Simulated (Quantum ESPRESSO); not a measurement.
# Bands by layer and vacuum level of monolayer SiS2, strain +1 %, part 3 of 3

How far below the vacuum do the levels of monolayer SiS2, strain +1 % lie, and where along the normal do they sit?

Quantum ESPRESSO 7.5; DFT, PBEsol, plane waves, ultrasoft GBRV pseudopotentials, scalar-relativistic.

So far, gap on the path (eV): step 3 (planar potential and vacuum level) 3.32.

## (4) Projected DOS and spectra (continued)

The broadened DOS, unweighted empty DOS has structure finer than the step of the table below, so its rows give means over 0.5 eV, whole bins alone (the curve runs from -0.956 to 5.74 eV). Peaks (eV: height): 4.04: 9.59, 5.24: 10.1.

Table of broadened DOS, unweighted empty DOS by E, zero at the valence-band maximum; means over each step:

```csv
E (eV),"broadened DOS, unweighted empty DOS (states/eV/cell)"
2.0,0
2.5,0.00280
3.0,0.437
3.5,4.09
4.0,8.80
4.5,6.91
5.0,8.29
```

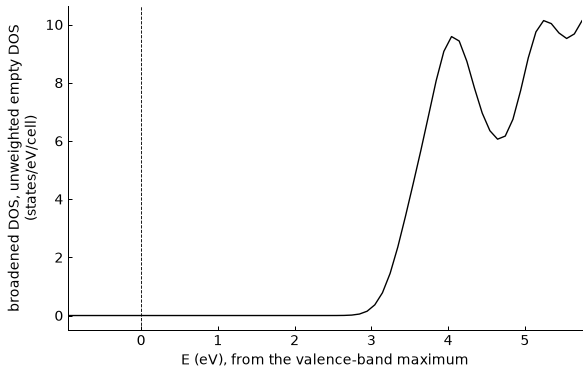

Broadened DOS, unweighted empty DOS, plotted against E.

Recipe: projected DOS times atomic cross section and asymmetry factor (linear light, 0° from the polarisation), occupied states only, a Lorentzian width of 0.05 eV growing by 0.05 eV per eV of binding energy, and a resolution of 0.1 eV. Each atom is damped by exp[−depth/(λ cos θ)], θ = 75° from the normal, λ from the universal curve. Curves are cut 10 eV under the photon energy, above any shell that the free atom's threshold puts out of reach, or at the lower edge of the window: 10.5 eV at 21.2 eV, 14.4 eV at 60 eV, 14.4 eV at 100 eV, 14.4 eV at 1486.7 eV and 14.4 eV at 5950 eV. Matrix elements of the solid and inelastic losses aren't modelled, nor non-dipole terms, which matter above 3 keV.

How the area divides among the shells (%):

```csv
shell,21.2 eV,60 eV,100 eV,1486.7 eV,5950 eV
S 3s,0.0,32.2,25.8,58.7,79.7
S 3p,98.0,56.2,64.5,29.7,8.2
Si 3s,0.8,4.6,3.6,9.3,11.5
Si 3p,1.2,7.0,6.2,2.3,0.5
```

Cross sections used, in Mb an electron:

```csv
shell,21.2 eV,60 eV,100 eV,1486.7 eV,5950 eV
S 3s,-,0.19,0.12,9.8e-4,3.4e-5
S 3p,1.1,0.18,0.13,2.5e-4,2.5e-6
Si 3s,0.13,0.15,0.076,5.3e-4,1.6e-5
Si 3p,0.15,0.13,0.070,8.8e-5,7.5e-7
```

## (5) Bands by layer

The bands are solved at chosen points on the fixed potential, and their plane-wave coefficients give each state's share by layer.

File bands.in:

```
&control
  calculation = 'bands'
  prefix = 'pes'
  outdir = './tmp'
  pseudo_dir = './pp'
  verbosity = 'high'
/
&system
  ibrav = 0
  nat = 12
  ntyp = 2
  ecutwfc = 40.0
  ecutrho = 200.0
  occupations = 'smearing'
  nbnd = 49
  smearing = 'fd'
  degauss = 0.00147
/
&electrons
  conv_thr = 7.2e-08
  mixing_beta = 0.3
  electron_maxstep = 120
  mixing_mode = 'local-TF'
  diago_full_acc = .true.
/
ATOMIC_SPECIES
S 32.0600 s_pbesol_v1.4.uspp.F.UPF
Si 28.0850 si_pbesol_v1.uspp.F.UPF
CELL_PARAMETERS angstrom
 8.026324940 0.000000000 0.000000000
 0.000000000 5.938364800 0.000000000
 0.000000000 0.000000000 18.019171730
ATOMIC_POSITIONS crystal
S 0.352371180 0.650448510 0.582407120
S 0.147628820 0.150448510 0.582407120
S 0.898921930 0.693357090 0.577570550
S 0.601078070 0.193357090 0.577570550
Si 0.136253740 0.813370110 0.539202610
Si 0.363746260 0.313370110 0.539202610
Si 0.636252760 0.155226190 0.460797570
Si 0.863747240 0.655226190 0.460797570
S 0.398924770 0.275253370 0.422429260
S 0.101075230 0.775253370 0.422429260
S 0.852370380 0.318150930 0.417592890
S 0.647629620 0.818150930 0.417592890
K_POINTS crystal
36
 0.50000000 0.00000000 0.00000000 1
 0.43750000 0.00000000 0.00000000 1
 0.37500000 0.00000000 0.00000000 1
 0.31250000 0.00000000 0.00000000 1
 0.25000000 0.00000000 0.00000000 1
 0.18750000 0.00000000 0.00000000 1
 ! [... 28 more points ...]
 0.50000000 0.10000000 0.00000000 1
 0.50000000 0.05000000 0.00000000 1
```

The run is started by

```sh
$ OMP_NUM_THREADS=1 mpirun -n 8 pw.x -nk 8 -in bands.in > bands.out
```

The log of the run:

```text
[banner, memory and clock lines left out]
Program PWSCF v.7.5 starts

          URL

     Atomic positions and unit cell read from directory:
     ./tmp/pes.save/

     Message from routine setup:
     using ibrav=0 with symmetry is DISCOURAGED, use correct ibrav instead

     G-vector sticks info

     bravais-lattice index     =            0
     lattice parameter (alat)  =      15.1676  a.u.
     unit-cell volume          =    5795.8220 (a.u.)^3
     number of atoms/cell      =           12
     number of atomic types    =            2
     number of electrons       =        64.00
     number of Kohn-Sham states=           49
     kinetic-energy cutoff     =      40.0000  Ry
     charge density cutoff     =     200.0000  Ry
     Exchange-correlation= SLA  PW   PSX  PSC
                           (   1   4  10   8   0   0   0)

     celldm(1)=  15.167556  celldm(2)=   0.000000  celldm(3)=   0.000000
     celldm(4)=   0.000000  celldm(5)=   0.000000  celldm(6)=   0.000000

     crystal axes: (cart. coord. in units of alat)
               a(1) = (   1.000000   0.000000   0.000000 )
               a(2) = (   0.000000   0.739861   0.000000 )
               a(3) = (   0.000000   0.000000   2.245009 )

     reciprocal axes: (cart. coord. in units 2 pi/alat)
               b(1) = (  1.000000  0.000000  0.000000 )
               b(2) = (  0.000000  1.351605  0.000000 )
               b(3) = (  0.000000  0.000000  0.445433 )

     PseudoPot. # 1 for S  read from file:
     ./pp/s_pbesol_v1.4.uspp.F.UPF
     Pseudo is Ultrasoft + core correction, Zval =  6.0
     Generated by new atomic code, or converted to UPF format
     Using radial grid of  907 points,  6 beta functions with:
                l(1) =   0
                l(2) =   0
                l(3) =   1
                l(4) =   1
                l(5) =   2
                l(6) =   2
     Q(r) pseudized with  8 coefficients,  rinner =    1.300   1.300   1.300
                                                       1.300   1.300

     PseudoPot. # 2 for Si read from file:
     ./pp/si_pbesol_v1.uspp.F.UPF
     Pseudo is Ultrasoft + core correction, Zval =  4.0
     Generated by new atomic code, or converted to UPF format
     Using radial grid of  899 points,  6 beta functions with:
                l(1) =   0
                l(2) =   0
                l(3) =   1
                l(4) =   1
                l(5) =   2
                l(6) =   2
     Q(r) pseudized with  8 coefficients,  rinner =    0.900   0.900   0.900
                                                       0.900   0.900

     atomic species   valence    mass     pseudopotential
     S                 6.00    32.06000     S ( 1.00)
     Si                4.00    28.08500     Si( 1.00)

      2 Sym. Ops. (no inversion) found ( 1 have fractional translation)

                                    s                        frac. trans.

      isym =  1     identity

 cryst.   s( 1) = (     1          0          0      )
                  (     0          1          0      )
                  (     0          0          1      )

 cart.    s( 1) = (  1.0000000  0.0000000  0.0000000 )
                  (  0.0000000  1.0000000  0.0000000 )
                  (  0.0000000  0.0000000  1.0000000 )

      isym =  2     inv. 180 deg rotation - cart. axis [1,0,0]

 cryst.   s( 2) = (    -1          0          0      )    f =( -0.5000000 )
                  (     0          1          0      )       ( -0.5000000 )
                  (     0          0          1      )       (  0.0000000 )

 cart.    s( 2) = ( -1.0000000  0.0000000  0.0000000 )    f =( -0.5000000 )
                  (  0.0000000  1.0000000  0.0000000 )       ( -0.3699305 )
                  (  0.0000000  0.0000000  1.0000000 )       (  0.0000000 )

   Cartesian axes

     site n.     atom                  positions (alat units)
         1        S      tau(   1) = (   0.3523712   0.4812415   1.3075092  )
         2        S      tau(   2) = (   0.1476288   0.1113110   1.3075092  )
         3        S      tau(   3) = (   0.8989219   0.5129879   1.2966511  )
         4        S      tau(   4) = (   0.6010781   0.1430574   1.2966511  )
         5        Si     tau(   5) = (   0.1362537   0.6017808   1.2105147  )
         6        Si     tau(   6) = (   0.3637463   0.2318503   1.2105147  )
         7        Si     tau(   7) = (   0.6362528   0.1148458   1.0344947  )
         8        Si     tau(   8) = (   0.8637472   0.4847763   1.0344947  )
         9        S      tau(   9) = (   0.3989248   0.2036492   0.9483575  )
        10        S      tau(  10) = (   0.1010752   0.5735797   0.9483575  )
        11        S      tau(  11) = (   0.8523704   0.2353875   0.9374998  )
        12        S      tau(  12) = (   0.6476296   0.6053180   0.9374998  )

   Crystallographic axes

     site n.     atom                  positions (cryst. coord.)
         1        S      tau(   1) = (  0.3523712  0.6504485  0.5824071  )
         2        S      tau(   2) = (  0.1476288  0.1504485  0.5824071  )
         3        S      tau(   3) = (  0.8989219  0.6933571  0.5775705  )
         4        S      tau(   4) = (  0.6010781  0.1933571  0.5775705  )
         5        Si     tau(   5) = (  0.1362537  0.8133701  0.5392026  )
         6        Si     tau(   6) = (  0.3637463  0.3133701  0.5392026  )
         7        Si     tau(   7) = (  0.6362528  0.1552262  0.4607976  )
         8        Si     tau(   8) = (  0.8637472  0.6552262  0.4607976  )
         9        S      tau(   9) = (  0.3989248  0.2752534  0.4224293  )
        10        S      tau(  10) = (  0.1010752  0.7752534  0.4224293  )
        11        S      tau(  11) = (  0.8523704  0.3181509  0.4175929  )
        12        S      tau(  12) = (  0.6476296  0.8181509  0.4175929  )

     number of k points=    36  Fermi-Dirac smearing, width (Ry)=  0.0015
                       cart. coord. in units 2pi/alat
        k(    1) = (   0.5000000   0.0000000   0.0000000), wk =   0.0555556
        k(    2) = (   0.4375000   0.0000000   0.0000000), wk =   0.0555556
        k(    3) = (   0.3750000   0.0000000   0.0000000), wk =   0.0555556
        k(    4) = (   0.3125000   0.0000000   0.0000000), wk =   0.0555556
        k(    5) = (   0.2500000   0.0000000   0.0000000), wk =   0.0555556
        k(    6) = (   0.1875000   0.0000000   0.0000000), wk =   0.0555556
        k(    7) = (   0.1250000   0.0000000   0.0000000), wk =   0.0555556
        k(    8) = (   0.0625000   0.0000000   0.0000000), wk =   0.0555556
        k(    9) = (   0.0000000   0.0000000   0.0000000), wk =   0.0555556
        k(   10) = (   0.0000000   0.0675803   0.0000000), wk =   0.0555556
        k(   11) = (   0.0000000   0.1351605   0.0000000), wk =   0.0555556
        k(   12) = (   0.0000000   0.2027408   0.0000000), wk =   0.0555556
        k(   13) = (   0.0000000   0.2703210   0.0000000), wk =   0.0555556
        k(   14) = (   0.0000000   0.3379013   0.0000000), wk =   0.0555556
        k(   15) = (   0.0000000   0.4054816   0.0000000), wk =   0.0555556
        k(   16) = (   0.0000000   0.4730618   0.0000000), wk =   0.0555556
[...]
cryst. coord.
[...]
k(   29) = (   0.5000000   0.4000000   0.0000000), wk =   0.0555556
        k(   30) = (   0.5000000   0.3500000   0.0000000), wk =   0.0555556
        k(   31) = (   0.5000000   0.3000000   0.0000000), wk =   0.0555556
        k(   32) = (   0.5000000   0.2500000   0.0000000), wk =   0.0555556
        k(   33) = (   0.5000000   0.2000000   0.0000000), wk =   0.0555556
        k(   34) = (   0.5000000   0.1500000   0.0000000), wk =   0.0555556
        k(   35) = (   0.5000000   0.1000000   0.0000000), wk =   0.0555556
        k(   36) = (   0.5000000   0.0500000   0.0000000), wk =   0.0555556

     Dense  grid:   276807 G-vectors     FFT dimensions: (  72,  54, 160)

     Smooth grid:   198073 G-vectors     FFT dimensions: (  64,  48, 144)

     Dynamical RAM for                 wfc:      18.51 MB

     Dynamical RAM for     wfc (w. buffer):      18.51 MB

     Dynamical RAM for           str. fact:       8.45 MB

     Dynamical RAM for           local pot:       0.00 MB

     Dynamical RAM for          nlocal pot:      81.61 MB

     Dynamical RAM for                qrad:       2.27 MB

     Dynamical RAM for          rho,v,vnew:      26.91 MB

     Dynamical RAM for           G-vectors:      17.35 MB

     Dynamical RAM for          h,s,v(r/c):       0.44 MB

     Dynamical RAM for          <psi|beta>:       0.16 MB

     Dynamical RAM for                 psi:      37.03 MB

     Dynamical RAM for                hpsi:      37.03 MB

     Dynamical RAM for                spsi:      37.03 MB

     Dynamical RAM for      wfcinit/wfcrot:      37.08 MB

     Dynamical RAM for           addusdens:     106.12 MB

     The potential is recalculated from file :
     ./tmp/pes.save/charge-density

     negative rho (up, down):  1.764E-03 0.000E+00
     Starting wfcs are   48 randomized atomic wfcs +    1 random wfcs

     Band Structure Calculation
     Davidson diagonalization with overlap

     Computing kpt #:     1  of     5 on this pool

     Computing kpt #:     2  of     5 on this pool

     Computing kpt #:     3  of     5 on this pool

     Computing kpt #:     4  of     5 on this pool

     Computing kpt #:     5  of     5 on this pool

     ethr =  1.12E-10,  avg # of iterations = 87.9

     End of band structure calculation

          k = 0.5000 0.0000 0.0000 ( 24758 PWs)   bands (ev):

   -17.2969 -17.2969 -15.8021 -15.8021 -15.1577 -15.1577 -14.9415 -14.9415
   -10.8379 -10.8379  -8.5634  -8.5634  -7.8760  -7.8760  -7.2185  -7.2185
    -6.8738  -6.8738  -6.1383  -6.1383  -5.1971  -5.1970  -4.8874  -4.8874
    -4.7607  -4.7607  -4.1717  -4.1717  -4.0949  -4.0949  -3.6505  -3.6505
     0.5264   0.5265   0.8507   0.8507   1.4466   1.4467   1.8829   1.8830
     2.1428   2.1429   2.5954   2.5954   2.9790   2.9790   3.1738   3.1739
     3.5036

          k = 0.4375 0.0000 0.0000 ( 24766 PWs)   bands (ev):

   -17.3562 -17.2314 -15.8917 -15.7166 -15.1643 -15.1510 -14.9606 -14.9235
   -10.9540 -10.7151  -8.5739  -8.5655  -7.8910  -7.8523  -7.3034  -7.1474
    -6.8912  -6.8669  -6.1757  -6.0739  -5.2390  -5.1516  -4.9231  -4.8717
    -4.8114  -4.6904  -4.2423  -4.1495  -4.0808  -4.0449  -3.6535  -3.6534
     0.4116   0.6465   0.8358   0.8480   1.3016   1.5591   1.8473   1.9150
     2.1342   2.1452   2.5208   2.6581   2.9296   2.9939   3.1122   3.2230
     3.4462

          k = 0.3750 0.0000 0.0000 ( 24798 PWs)   bands (ev):

   -17.4086 -17.1604 -15.9842 -15.6367 -15.1704 -15.1448 -14.9801 -14.9072
   -11.0609 -10.5883  -8.6007  -8.5761  -7.8957  -7.8220  -7.3870  -7.1123
    -6.9011  -6.8784  -6.1804  -5.9888  -5.2777  -5.1045  -4.9766  -4.8869
    -4.8308  -4.6060  -4.2988  -4.1810  -4.0007  -3.9901  -3.6621  -3.6619
[...]
3.3953

          k = 0.3125 0.0000 0.0000 ( 24772 PWs)   bands (ev):

[...]
3.3523

          k = 0.2500 0.0000 0.0000 ( 24761 PWs)   bands (ev):

[...]
3.3149

          k = 0.1875 0.0000 0.0000 ( 24753 PWs)   bands (ev):

[...]
3.2814

          k = 0.1250 0.0000 0.0000 ( 24743 PWs)   bands (ev):

[...]
3.2526

          k = 0.0625 0.0000 0.0000 ( 24765 PWs)   bands (ev):

[...]
3.2321

          k = 0.0000 0.0000 0.0000 ( 24741 PWs)   bands (ev):

[...]
3.2246

          k = 0.0000 0.0676 0.0000 ( 24755 PWs)   bands (ev):

[...]
3.2494

          k = 0.0000 0.1352 0.0000 ( 24761 PWs)   bands (ev):

[...]
3.3060

          k = 0.0000 0.2027 0.0000 ( 24753 PWs)   bands (ev):

[...]
3.3804

          k = 0.0000 0.2703 0.0000 ( 24749 PWs)   bands (ev):

[...]
3.4670

          k = 0.0000 0.3379 0.0000 ( 24767 PWs)   bands (ev):

[...]
3.5535

          k = 0.0000 0.4055 0.0000 ( 24780 PWs)   bands (ev):

[...]
3.6292

          k = 0.0000 0.4731 0.0000 ( 24784 PWs)   bands (ev):

[...]
3.6374

[...]
k = 0.5000 0.5406 0.0000 ( 24708 PWs)   bands (ev):

[...]
3.7517

          k = 0.5000 0.4731 0.0000 ( 24714 PWs)   bands (ev):

[...]
3.7331

          k = 0.5000 0.4055 0.0000 ( 24726 PWs)   bands (ev):

[...]
3.6943

          k = 0.5000 0.3379 0.0000 ( 24770 PWs)   bands (ev):

[...]
3.6277

          k = 0.5000 0.2703 0.0000 ( 24774 PWs)   bands (ev):

[...]
3.5681

          k = 0.5000 0.2027 0.0000 ( 24754 PWs)   bands (ev):

[...]
3.5403

          k = 0.5000 0.1352 0.0000 ( 24784 PWs)   bands (ev):

[...]
0.5405   0.5406   0.7406   0.7407   1.4324   1.4324   1.7915   1.7915
     2.2521   2.2521   2.6033   2.6033   2.9079   2.9079   3.2641   3.2641
     3.5244

          k = 0.5000 0.0676 0.0000 ( 24792 PWs)   bands (ev):

   -17.2933 -17.2933 -15.8037 -15.8037 -15.1606 -15.1606 -14.9466 -14.9466
   -10.8235 -10.8235  -8.5747  -8.5747  -7.8720  -7.8720  -7.2274  -7.2273
    -6.8605  -6.8605  -6.1377  -6.1377  -5.1947  -5.1946  -4.8968  -4.8968
    -4.7640  -4.7640  -4.1975  -4.1975  -4.0617  -4.0617  -3.6447  -3.6447
     0.5307   0.5307   0.8191   0.8192   1.4439   1.4440   1.8515   1.8515
     2.1806   2.1806   2.5997   2.5997   2.9523   2.9523   3.2023   3.2023
     3.5099

     XML data file, pseudopotentials, collected wavefunctions

                                        0.00s GPU  (     380 calls)
```

Run time: 3.4 min. Hardware: 8 MPI ranks of Arm Neoverse V2, shared host; 27 min of CPU time.

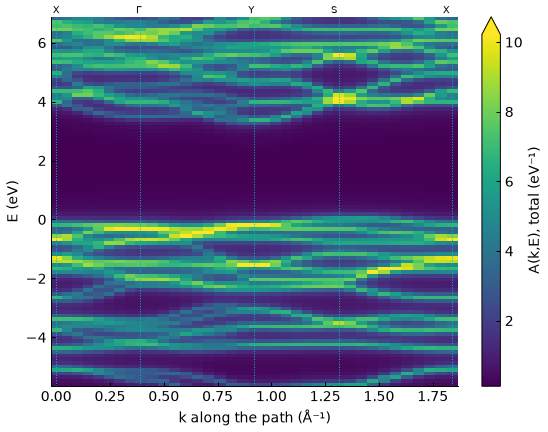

A(k,E), total over k along the path and E. Zero: valence-band maximum.

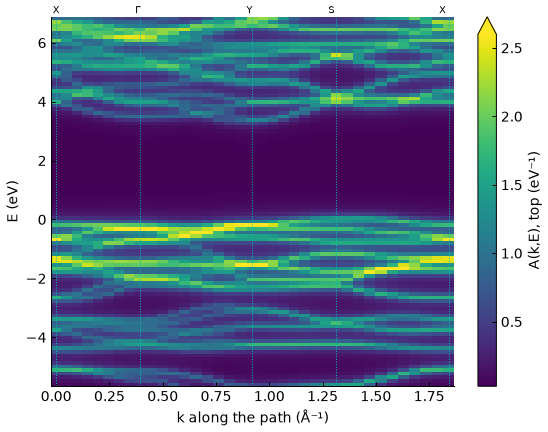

A(k,E), top over k along the path and E. Zero: valence-band maximum.

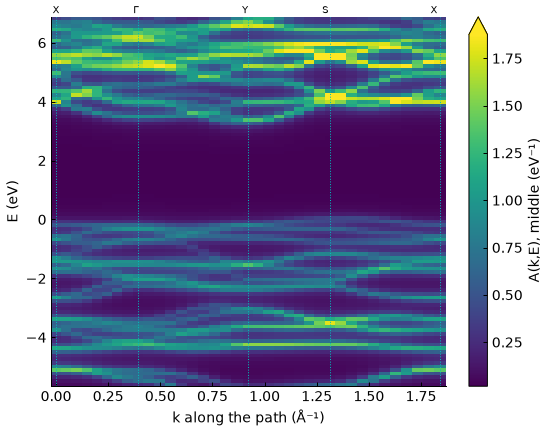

A(k,E), middle over k along the path and E. Zero: valence-band maximum.

Peaks of A(k,E) at the labelled points: for each region the eleven nearest the zero at most, each over 6 % of that point's highest, and the highest may be left out; weight and spread sum the levels within three half widths or 0.3 eV, so near peaks share levels. Peaks of the spectral function, the first 40 of 132 rows:

```csv
point,weight on,E (eV),A (1/eV),weight near the peak,rms spread of levels (eV)
X,total,-4.38,6.717,2,0
X,total,-3.72,7.1,2,0
X,total,-3.38,7.098,2,0
X,total,-2.66,6.717,2,0
X,total,-1.7,7.546,4,0.155
X,total,-1.38,10,4,0.063
X,total,-0.64,11.72,4,0.038
X,total,-0.16,7.047,2,0
X,total,4.02,7.107,2,0
X,total,4.34,7.252,2,0
X,total,4.94,7.162,2,0
X,top,-4.38,1.25,0.365,0
X,top,-3.72,1.595,0.454,0
X,top,-3.38,1.416,0.391,0
X,top,-2.66,1.654,0.494,0
X,top,-1.7,2.115,1.123,0.155
X,top,-1.38,2.656,1.038,0.063
X,top,-0.64,2.785,0.944,0.038
X,top,-0.16,1.872,0.537,0
X,top,4.02,1.767,0.504,0
X,top,4.34,1.608,0.438,0
X,top,4.94,1.541,0.427,0
X,middle,-4.38,1.15,0.343,0
X,middle,-3.72,1.011,0.281,0
X,middle,-3.38,1.082,0.307,0
X,middle,-2.66,1.037,0.311,0
X,middle,-1.7,1.068,0.528,0.154
X,middle,-1.38,1.072,0.396,0.062
X,middle,-0.66,1.01,0.342,0.038
X,middle,-0.16,0.524,0.144,0
X,middle,4.02,1.85,0.542,0
X,middle,4.34,1.279,0.334,0
X,middle,4.94,1.437,0.396,0
Γ,total,-4.18,7.944,3,0.062
Γ,total,-3.76,4.771,2,0.092
Γ,total,-3.58,5.17,3,0.141
Γ,total,-3.44,4.711,2,0.08
Γ,total,-2.24,4.69,4,0.12
Γ,total,-1.98,10.21,4,0.12
Γ,total,-1.48,9.093,3,0.039
```

States with weight above 0.08 nearest the zero at X of the zone, within the window kept, -5.9 to 6.8 eV (levels that the program groups as degenerate share a row):

```csv
E (eV),"weight, total","weight, top","weight, middle"
-3.73,2.00,0.45,0.28
-3.39,2.00,0.39,0.31
-2.65,2.00,0.49,0.31
-1.71,2.00,0.57,0.30
-1.40,2.00,0.55,0.23
-1.27,2.00,0.48,0.16
-0.68,2.00,0.46,0.18
-0.61,2.00,0.49,0.16
-0.16,2.00,0.54,0.14
4.01,2.00,0.50,0.54
```

States with weight above 0.08 nearest the zero at Γ of the zone, within the window kept, -5.9 to 6.8 eV (levels that the program groups as degenerate share a row):

```csv
E (eV),"weight, total","weight, top","weight, middle"
-1.54,1.00,0.23,0.12
-1.46,1.00,0.28,0.12
-1.45,1.00,0.30,0.13
-0.74,1.00,0.25,0.08
-0.72,1.00,0.26,0.06
-0.69,1.00,0.24,0.12
-0.31,1.00,0.26,0.10
-0.30,1.00,0.23,0.07
-0.29,1.00,0.26,0.08
-0.19,1.00,0.23,0.08
```

States with weight above 0.08 nearest the zero at Y of the zone, within the window kept, -5.9 to 6.8 eV (levels that the program groups as degenerate share a row):

```csv
E (eV),"weight, total","weight, top","weight, middle"
-3.62,2.00,0.35,0.39
-3.06,2.00,0.44,0.32
-2.34,2.00,0.46,0.32
-2.02,2.00,0.49,0.15
-1.54,2.00,0.59,0.22
-1.50,2.00,0.47,0.22
-0.62,2.00,0.54,0.20
-0.22,2.00,0.50,0.16
-0.20,2.00,0.50,0.11
3.37,2.00,0.35,0.41
```

States with weight above 0.08 nearest the zero at S of the zone, within the window kept, -5.9 to 6.8 eV (levels that the program groups as degenerate share a row):

```csv
E (eV),"weight, total","weight, top","weight, middle"
-3.59,2.00,0.37,0.38
-3.46,2.00,0.41,0.41
-2.27,2.00,0.44,0.23
-2.07,2.00,0.50,0.20
-1.75,2.00,0.57,0.20
-1.16,2.00,0.55,0.25
-0.76,2.00,0.52,0.15
-0.31,2.00,0.48,0.16
0.00,2.00,0.51,0.14
3.99,2.00,0.43,0.31
```

## (6) What came out

- ionisation potential: 6.60 eV
- electron affinity (Kohn–Sham): 3.28 eV

**Reading.** The valence top of monolayer SiS2, strain +1 % lies 6.60 eV below the vacuum and the lowest empty level 3.28 eV. The gap on the path is indirect, from a point between S and X to a point between Γ and Y. At 21.2 eV the valence spectrum has its highest listed peaks within 10.1 eV at 0.3 eV (S 3p), 0.6 eV (S 3p), 1.5 eV (S 3p), 2.3 eV (S 3p) and 3.7 eV (S 3p). At 1486.7 eV the valence spectrum has its highest listed peaks within 13 eV at 0.3 eV (S 3p), 0.6 eV (S 3p), 1.5 eV (S 3p), 5.4 eV (S 3s) and 11.7 eV (S 3s). The shell named is the one with most of the intensity, cross sections included, not always the one with most states there. In the main run, from 1486.7 eV towards hard X-rays the S 3s share grows by 21 points, as its cross section falls more slowly with photon energy than those of the shells it gains on. The structure comes from a computed Materials Project entry, not from a measurement. The strain counts from the parent's lattice, not from this functional's own. Where the k-mesh misses a band edge that the path finds, ionisation potential and affinity are moved to the path's edges (step: bands potential). The affinity uses the Kohn–Sham gap, which is too small, so the true affinity is lower and the true ionisation potential usually higher.

[Logs are printed without paths, hosts, clocks, repeated set-up lines and the standing remarks that a program may print on its own settings, such as how far it seeks lower states.]

[Hosts, paths, dates, database ids (printed as entryN), source tags and the programs' standing remarks are cut or masked in the printed files.]

[Maps of the electrostatic potential energy from the unnamed code leave out the sawtooth potential of an applied field or a dipole correction, so their vacuum need not be flat; work functions include it.]
